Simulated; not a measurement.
# Simulated emission lines of GeSe monolayer compressed by 2 %

GeSe monolayer compressed by 2 %, a = 3.744 Å and b = 4.292 Å in the plane. A PBEsol calculation by the program (a plane-wave cutoff of 420 eV and 8 × 6 × 1 k-points). Each emission line was made from the density of states around the emitting atom, broadened by 0.3 eV (Gaussian, full width) and by the core hole's lifetime, without transition matrix elements; energies count from the valence-band top, not from the core level.

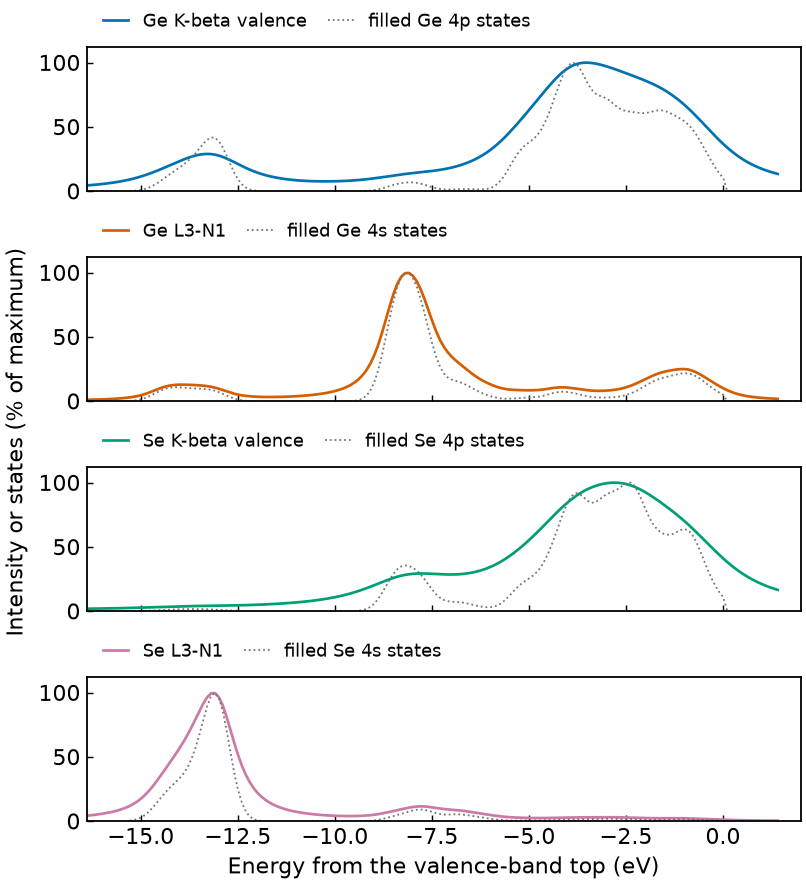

Maxima of at least 15 % of a line's height: Ge K-beta valence at −13.3 eV (29 %) and −3.5 eV (100 %); Ge L3-N1 at −8.1 eV (100 %) and −1.0 eV (25 %); Se K-beta valence at −7.8 eV (29 %) and −2.8 eV (100 %); Se L3-N1 at −13.1 eV. Each line shows only some of the states around its own atom: Ge K-beta valence the p states of Ge; Ge L3-N1 the s states of Ge; Se K-beta valence the p states of Se; Se L3-N1 the s states of Se.

The run (SCF, states at listed k-points and DOS, PBEsol, GeSe, 4 atoms, k-mesh 8×6×1, cutoff 420 eV) took 15 s on 4 threads of AMD EPYC 7R43 (Zen 3), shared host.
